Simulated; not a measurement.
# C₂H₅BS: a spread of methods and bases

Aim: run C₂H₅BS under a spread of inputs, and see what each costs and gives.

Program: an electronic-structure code, Gaussian basis. Level of theory: the settings change from run to run. These are calculated values, not measurements.

## 1. The molecule

The structure was relaxed beforehand with PBE0-D4 in a triple-zeta def2 set.

9 atoms, charge 0, spin multiplicity 1.

Atoms are counted from 1 here; the program's logs count them from 0.

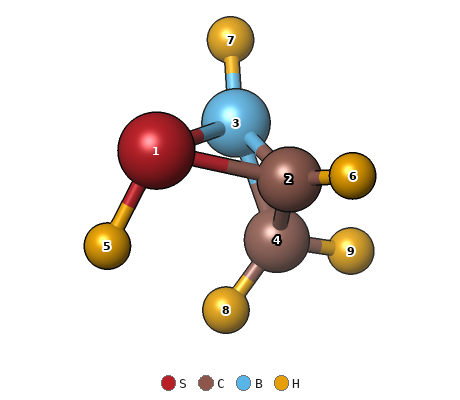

The structure; sulfur red, carbon brown, boron blue, hydrogen amber; atoms are numbered from 1 in the order of the file.

## 2. BCCD(T)/cc-pVDZ

Contents of in.yaml:

```yaml
crystal:
  periodic: [false, false, false]
  atoms:
    - {symbol: S, position_ang: [0.041301, 0.414377, -1.624978]}
    - {symbol: C, position_ang: [0.301888, 0.790064, 0.089592]}
    - {symbol: B, position_ang: [0.778402, -0.657447, -0.149210]}
    - {symbol: C, position_ang: [-0.417178, -0.324593, 0.799927]}
    - {symbol: H, position_ang: [-1.292613, 0.148375, -1.665935]}
    - {symbol: H, position_ang: [0.594682, 1.783642, 0.394680]}
    - {symbol: H, position_ang: [1.752556, -1.316486, -0.290250]}
    - {symbol: H, position_ang: [-1.467276, -0.502915, 0.563080]}
    - {symbol: H, position_ang: [-0.203262, -0.381318, 1.865994]}
basis:
  gaussian: {orbitals: cc-pVDZ}
hamiltonian: {xc: {name: HF}}
correlation: {method: bccd_t}
```

Run with:

```
$ dft run in.yaml --threads 2 --pin off --events-out ev --progress --plain --max-ram 4352MiB
```

What it wrote:

```text
Functional definition: HF
  name "HF"
  cite "Fock, Z. Phys. 61, 126 (1930) doi:10.1007/BF01340294"
  parent pbe
  exchange = exact_x
  correlation = 0
804 factors; integrals over basis functions are off by at most 1.3e-3 eV
mean field evaluation 1: about -13624.3596 eV, gradient 2.9e1 eV
mean field evaluation 2: about -13624.5631 eV, gradient 2.9e1 eV
mean field evaluation 4: about -13627.1544 eV, gradient 3.6e0 eV
mean field evaluation 8: about -13627.2027 eV, gradient 2.1e-1 eV
mean field evaluation 16: about -13626.4517 eV, gradient 1.4e1 eV
mean field -13627.20292789 eV, -500.7904707499 hartree, gradient 9.6e-7 eV, S^2 0.000000; 0 other end points of the search recorded, 0 dependent functions left out
8 core orbitals not correlated: weight in the atoms' cores, before any rotation towards them, 1.000 or more for the frozen orbitals, at most 0.000 for the correlated occupied ones
reference -13627.20292789 eV, -500.7904707499 hartree; 11, 11 occupied and 66, 66 virtual orbitals, 804 factors
second order -13.75013957 eV of doubles, -0.00000000 eV of singles
cycle   1  -14.44353350 eV  change   -6.9e-1 eV  update   8.5e-2
cycle   2  -14.83305634 eV  change   -3.9e-1 eV  update   2.5e-2
cycle   3  -14.88759569 eV  change   -5.5e-2 eV  update   1.1e-2
cycle   4  -14.88459017 eV  change    3.0e-3 eV  update   3.0e-3
cycle   5  -14.88340412 eV  change    1.2e-3 eV  update   1.2e-3
cycle   6  -14.88324209 eV  change    1.6e-4 eV  update   4.6e-4
cycle   7  -14.88294625 eV  change    3.0e-4 eV  update   1.5e-4
cycle   8  -14.88292706 eV  change    1.9e-5 eV  update   5.9e-5
cycle   9  -14.88292774 eV  change   -6.8e-7 eV  update   1.7e-5
perturbative correction -0.55936064 eV, -0.0205561245 hartree
Total energy: -13642.64521627 eV, -501.3579643810 hartree
```

It took 3.4 s on 2 threads of Arm Neoverse V1, shared host.

## 3. B2PLYP/def2-mTZVP

Set apart from the defaults: charge +1, multiplicity 2, density fitting with def2-universal-jkfit, a grid of angular degree 47.

Edit in.yaml of step 2 so:

```diff
@@ -13,4 +13,5 @@
 basis:
-  gaussian: {orbitals: cc-pVDZ}
-hamiltonian: {xc: {name: HF}}
-correlation: {method: bccd_t}
+  gaussian: {orbitals: def2-mTZVP, fitting: {mean_field: def2-universal-jkfit}, final_grid: {core_spheres: 20, valence_spheres: 16, degree: 47}}
+total_charge: 1
+magnetization: {spin_polarized: true, initial_magnetization: 1}
+hamiltonian: {xc: {name: B2PLYP}}
```

The command is unchanged.

What it wrote:

```text
Functional definition: B2PLYP
  name "B2PLYP"
  cite "Grimme, J. Chem. Phys. 124, 034108 (2006) doi:10.1063/1.2148954"
  cite "Becke, Phys. Rev. A 38, 3098 (1988) doi:10.1103/PhysRevA.38.3098"
  cite "Lee, Yang & Parr, Phys. Rev. B 37, 785 (1988) doi:10.1103/PhysRevB.37.785"
  parameter a = 0.53
  parameter c = 0.27
  exchange = (1 - a)*b88_x + a*exact_x
  correlation = (1 - c)*lyp_c + c*(mp2_os + mp2_ss)
443 factors; integrals over basis functions are off by at most 5.5e-1 eV
mean field evaluation 1: about -13633.3048 eV, gradient 4.8e1 eV
mean field evaluation 2: about -13633.3053 eV, gradient 4.8e1 eV
mean field evaluation 4: about -13644.9941 eV, gradient 4.1e0 eV
mean field evaluation 8: about -13645.4219 eV, gradient 4.3e-1 eV
mean field evaluation 16: about -13645.4330 eV, gradient 8.4e-3 eV
mean field evaluation 32: about -13645.2537 eV, gradient 2.0e0 eV
mean field -13645.43301629 eV, -501.4604141421 hartree, gradient 4.2e-6 eV, S^2 0.759453; 3 other end points of the search recorded, 0 dependent functions left out
8 core orbitals not correlated: weight in the atoms' cores, before any rotation towards them, 1.000 or more for the frozen orbitals, at most 0.000 for the correlated occupied ones
reference -13645.43317053 eV, -501.4604198101 hartree; 11, 10 occupied and 75, 76 virtual orbitals, 443 factors
second order -15.77157730 eV of doubles, -0.00000000 eV of singles
Total energy: -13649.69149640 eV, -501.6169103995 hartree
```

Run time: 6.5 s. Hardware: 2 threads of Arm Neoverse V1, shared host.

⟨S²⟩ 0.759.

## 4. PBE0-DH/aug-pcseg-2

This run has multiplicity 3, density fitting with def2-universal-jkfit, a grid of angular degree 23.

Edit in.yaml of step 3 so:

```diff
@@ -13,5 +13,5 @@
 basis:
-  gaussian: {orbitals: def2-mTZVP, fitting: {mean_field: def2-universal-jkfit}, final_grid: {core_spheres: 20, valence_spheres: 16, degree: 47}}
-total_charge: 1
-magnetization: {spin_polarized: true, initial_magnetization: 1}
-hamiltonian: {xc: {name: B2PLYP}}
+  gaussian: {orbitals: aug-pcseg-2, fitting: {mean_field: def2-universal-jkfit}, final_grid: {core_spheres: 8, valence_spheres: 7, degree: 23}}
+magnetization: {spin_polarized: true, initial_magnetization: 2}
+hamiltonian: {xc: {name: PBE0-DH}}
+output: {forces: true}
```

The command is unchanged.

What it wrote:

```text
Functional definition: PBE0-DH
  name "PBE0-DH"
  cite "Brémond & Adamo, J. Chem. Phys. 135, 024106 (2011) doi:10.1063/1.3604569"
  cite "Perdew, Burke & Ernzerhof, Phys. Rev. Lett. 77, 3865 (1996) doi:10.1103/PhysRevLett.77.3865"
  parameter a = 1/2
  parameter c = 1/8
  exchange = (1 - a)*pbe_x + a*exact_x
  correlation = (1 - c)*pbe_c + c*(mp2_os + mp2_ss)
443 factors; integrals over basis functions are off by at most 1.2e0 eV
mean field evaluation 1: about -13643.1589 eV, gradient 4.0e1 eV
mean field evaluation 2: about -13643.1580 eV, gradient 4.0e1 eV
mean field evaluation 4: about -13651.4112 eV, gradient 3.9e0 eV
mean field evaluation 8: about -13651.6880 eV, gradient 4.5e-1 eV
mean field evaluation 16: about -13651.7000 eV, gradient 1.0e-2 eV
mean field evaluation 32: about -13651.7001 eV, gradient 8.3e-6 eV
mean field -13651.70006253 eV, -501.6907238435 hartree, gradient 8.3e-6 eV, S^2 2.017317; 4 other end points of the search recorded, 0 dependent functions left out
8 core orbitals not correlated: weight in the atoms' cores, before any rotation towards them, 1.000 or more for the frozen orbitals, at most 0.000 for the correlated occupied ones
reference -13651.70011118 eV, -501.6907256312 hartree; 12, 10 occupied and 283, 285 virtual orbitals, 443 factors
second order -20.73419582 eV of doubles, -0.00000000 eV of singles
the calculation of the forces begins
Total energy: -13654.29188566 eV, -501.7859715865 hartree
Atom 0 at     0.041301     0.414377    -1.624978 Å, force     0.990494     0.301343    -3.437004 eV/Å
Atom 1 at     0.301888     0.790064     0.089592 Å, force    -4.812417     2.682871     2.377863 eV/Å
Atom 2 at     0.778402    -0.657447    -0.149210 Å, force     0.595742    -4.559825    -1.849343 eV/Å
Atom 3 at    -0.417178    -0.324593     0.799927 Å, force     1.792595     1.650228     1.686221 eV/Å
Atom 4 at    -1.292613     0.148375    -1.665935 Å, force     0.124507     0.067732     0.849776 eV/Å
Atom 5 at     0.594682     1.783642     0.394680 Å, force     0.959644    -0.283204     0.443958 eV/Å
Atom 6 at     1.752556    -1.316486    -0.290250 Å, force     0.097030     0.240345     0.566665 eV/Å
Atom 7 at    -1.467276    -0.502915     0.563080 Å, force     0.419092    -0.253117    -0.515167 eV/Å
Atom 8 at    -0.203262    -0.381318     1.865994 Å, force    -0.166687     0.153626    -0.122969 eV/Å
Dipole moment:    -0.220938     0.008159     0.314080 e Å
```

It took 39 s on 2 threads of Arm Neoverse V1, shared host; peak memory 1.2 GiB.

Largest force 6.001 eV/Å, dipole 1.84 D, ⟨S²⟩ 2.017.

## 5. wB97/def2-SVP

Options: finite nuclei, a point charge of 2.00 e beside it.

Edit in.yaml of step 4 so:

```diff
@@ -13,5 +13,3 @@
 basis:
-  gaussian: {orbitals: aug-pcseg-2, fitting: {mean_field: def2-universal-jkfit}, final_grid: {core_spheres: 8, valence_spheres: 7, degree: 23}}
-magnetization: {spin_polarized: true, initial_magnetization: 2}
-hamiltonian: {xc: {name: PBE0-DH}}
-output: {forces: true}
+  gaussian: {orbitals: def2-SVP, nuclear_model: gaussian, point_charges: [{charge: 2.00, position_ang: [5.300, 0.843, 0.777]}]}
+hamiltonian: {xc: {name: wB97}}
```

Same command.

What it wrote:

```text
Functional definition: wB97
  name "wB97"
  cite "Chai & Head-Gordon, J. Chem. Phys. 128, 084106 (2008) doi:10.1063/1.2834918"
  cite "Becke, J. Chem. Phys. 107, 8554 (1997) doi:10.1063/1.475007"
  parameter omega = 0.4/bohr
  parameter cx1 = 1.13116
  parameter cx2 = -2.74915
  parameter cx3 = 12.0900
  parameter cx4 = -5.71642
  parameter css1 = -2.55352
  parameter css2 = 11.8926
  parameter css3 = -26.9452
  parameter css4 = 17.0927
  parameter cos1 = 3.99051
  parameter cos2 = -17.0066
  parameter cos3 = 1.07292
  parameter cos4 = 8.88211
  # The coefficients of nought are those of the uniform gas.
  exchange = spin_sum(e_x_unif_sr(omega)*poly(b97_u_x, 1, cx1, cx2, cx3, cx4)) + exact_x_lr(omega)
  correlation = spin_sum(e_c_pw_same_spin*poly(b97_u_same, 1, css1, css2, css3, css4))
      + integral(e_c_pw_opposite_spin*poly(b97_u_opposite, 1, cos1, cos2, cos3, cos4))
965 factors; their error is unknown
306 factors; integrals over basis functions are off by at most 2.3e-5 eV
mean field evaluation 1: about -13656.8575 eV, gradient 3.4e1 eV
mean field evaluation 2: about -13658.2956 eV, gradient 2.7e1 eV
mean field evaluation 4: about -13660.0688 eV, gradient 1.1e0 eV
mean field evaluation 8: about -13660.0248 eV, gradient 2.5e-1 eV
mean field evaluation 16: about -13660.0250 eV, gradient 3.1e-5 eV
mean field -13660.02497568 eV, -501.9966587587 hartree, gradient 1.3e-5 eV, S^2 0.000000; 0 other end points of the search recorded, 0 dependent functions left out
reference -13660.02496751 eV, -501.9966584584 hartree; 19, 19 occupied and 66, 66 virtual orbitals, 965 factors
Total energy: -13660.02496751 eV, -501.9966584584 hartree
```

Wall time 3.2 s (2 threads of Arm Neoverse V1, shared host).

## 6. wPBEh/pcseg-2

Set apart from the defaults: atoms shaken by 0.03 Å, high accuracy.

Contents of in.yaml:

```yaml
crystal:
  periodic: [false, false, false]
  atoms:
    - {symbol: S, position_ang: [0.068175, 0.519403, -1.626374]}
    - {symbol: C, position_ang: [0.333936, 0.769314, 0.074188]}
    - {symbol: B, position_ang: [0.793428, -0.691398, -0.134617]}
    - {symbol: C, position_ang: [-0.414321, -0.350015, 0.833088]}
    - {symbol: H, position_ang: [-1.278099, 0.182269, -1.630380]}
    - {symbol: H, position_ang: [0.584730, 1.764609, 0.405597]}
    - {symbol: H, position_ang: [1.738620, -1.344030, -0.296164]}
    - {symbol: H, position_ang: [-1.483966, -0.451163, 0.551170]}
    - {symbol: H, position_ang: [-0.192263, -0.370411, 1.859714]}
basis:
  gaussian: {orbitals: pcseg-2}
hamiltonian: {xc: {name: wPBEh}}
accuracy: high
output: {forces: true}
```

Same command.

What it wrote:

```text
Functional definition: wPBEh
  name "wPBEh"
  cite "Heyd, Scuseria & Ernzerhof, J. Chem. Phys. 118, 8207 (2003) doi:10.1063/1.1564060"
  cite "Krukau, Vydrov, Izmaylov & Scuseria, J. Chem. Phys. 125, 224106 (2006) doi:10.1063/1.2404663"
  cite "Heyd & Scuseria, J. Chem. Phys. 120, 7274 (2004) doi:10.1063/1.1668634"
  cite "Ernzerhof & Perdew, J. Chem. Phys. 109, 3313 (1998) doi:10.1063/1.476928"
  cite "Perdew, Burke & Ernzerhof, Phys. Rev. Lett. 77, 3865 (1996) doi:10.1103/PhysRevLett.77.3865"
  parent pbe
  parameter a = 0.25
  parameter omega = 0.11/bohr
  exchange = wpbe_x - a*pbe_x_sr(omega) + a*exact_x_sr(omega)
  correlation = pbe_c
3534 factors; integrals over basis functions are off by at most 4.1e-9 eV
102 factors; integrals over basis functions are off by at most 1.9e-9 eV
mean field evaluation 1: about -13647.9613 eV, gradient 7.0e1 eV
mean field evaluation 2: about -13599.8701 eV, gradient 1.4e2 eV
mean field evaluation 4: about -13659.9035 eV, gradient 1.1e1 eV
mean field evaluation 8: about -13660.3891 eV, gradient 1.2e0 eV
mean field evaluation 16: about -13660.3927 eV, gradient 1.7e-4 eV
mean field -13660.39272580 eV, -502.0101733263 hartree, gradient 9.7e-8 eV, S^2 0.000000; 0 other end points of the search recorded, 0 dependent functions left out
the calculation of the forces begins
reference -13660.39273013 eV, -502.0101734855 hartree; 19, 19 occupied and 175, 175 virtual orbitals, 3534 factors
Total energy: -13660.39273013 eV, -502.0101734855 hartree
Atom 0 at     0.068175     0.519403    -1.626374 Å, force    -0.930378    -1.041995    -0.227977 eV/Å
Atom 1 at     0.333936     0.769314     0.074188 Å, force     0.045440    -0.130027     1.288051 eV/Å
Atom 2 at     0.793428    -0.691398    -0.134617 Å, force    -0.840862     0.921001     0.363561 eV/Å
Atom 3 at    -0.414321    -0.350015     0.833088 Å, force    -0.199239     0.579336    -2.876256 eV/Å
Atom 4 at    -1.278099     0.182269    -1.630380 Å, force     0.543036     0.299038    -0.193215 eV/Å
Atom 5 at     0.584730     1.764609     0.405597 Å, force     0.151451    -0.047667     0.138376 eV/Å
Atom 6 at     1.738620    -1.344030    -0.296164 Å, force     0.455616    -0.343541    -0.163367 eV/Å
Atom 7 at    -1.483966    -0.451163     0.551170 Å, force     0.615975    -0.159174     0.369543 eV/Å
Atom 8 at    -0.192263    -0.370411     1.859714 Å, force     0.158961    -0.076972     1.301284 eV/Å
Dipole moment:    -0.209218     0.199815    -0.086143 e Å
```

It took 25 s on 2 threads of Arm Neoverse V1, shared host; peak memory 1.1 GiB.

Largest force 2.941 eV/Å, dipole 1.45 D.

(Part 1 of 2 ends here.)
